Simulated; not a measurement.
# Monolayer T-MgI2 in a field along the normal: induced dipole (PBEsol)

A gate puts a field across monolayer T-MgI2. How large is the induced dipole, and what happens to the gap?

All values are computed: unnamed code, PBEsol, plane waves, no spin–orbit coupling; sawtooth field with a dipole correction, atoms held at their zero-field places, cell area 14.84 Å². The field is the one in the vacuum. Energy changes count from the zero-field run.

| field (V/Å) | dipole (e·Å) | energy change (meV) | gap on the path (eV) |
| --- | --- | --- | --- |
| 0.05 | 0.021 | -0.5 | 3.64 |
| 0.1 | 0.043 | -2.1 | 3.63 |
| 0.2 | 0.085 | -8.5 | 3.63 |
| 0.3 | ? | ? | ? |
| 0.4 | 0.170 | -34.0 | 3.60 |

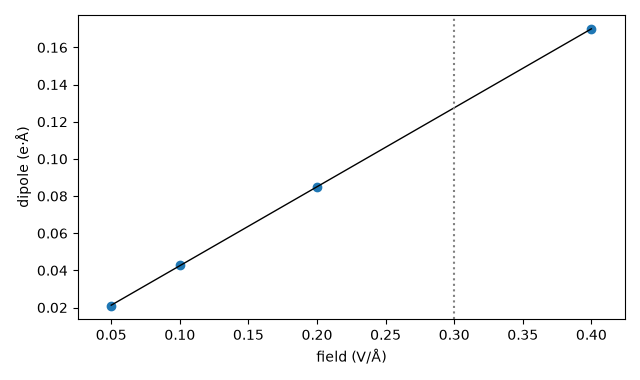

The shown rows (points), the fit (line) and the place of the withheld row (dotted).

**Fit.** A least-squares line through the shown values, as rounded, is dipole = 0.000 + 0.425 × field (V/Å); it misses them by 0.000 e·Å at most. The fit misses the rows by 0.000 e·Å on average, and their plain mean by 0.048 e·Å, so the fit does better. The slope is the electronic polarisability of the cell, α = 0.425 e·Å²/V. It also sets the energy, −αF²/2 for a sheet without a dipole of its own: -34.0 meV at 0.4 V/Å. From the weakest to the strongest field the gap on the path changes by -0.04 eV.

**The withheld row.** The prediction is 0.000 + 0.425 × (0.3) = 0.128 e·Å. The run gave dipole 0.128 e·Å, energy change -19.1 meV, gap on the path 3.61 eV. The miss in dipole is +0.000 e·Å, within the scatter of the fitted rows. The mean of the shown rows would have missed by +0.048 e·Å.

Ions don't move, so the lattice part of the screening is missing; semilocal functionals overestimate polarisabilities somewhat.

Measured cost of this study's runs, whether or not they are used above (MgI2, 3 atoms, k-mesh 6×6×1, cutoff 420 eV), all on 4 threads of Intel Xeon at 2.50GHz (Skylake/Cascade Lake), shared host:

| run | level | runs | wall time |
| --- | --- | --- | --- |
| relaxation of atoms | PBEsol+D3(BJ) | 1 | 7.7 s |
| SCF, states at listed k-points and DOS | PBEsol | 1 | 10 s |
| SCF and bands | PBEsol | 5 | 16 to 17 s each |
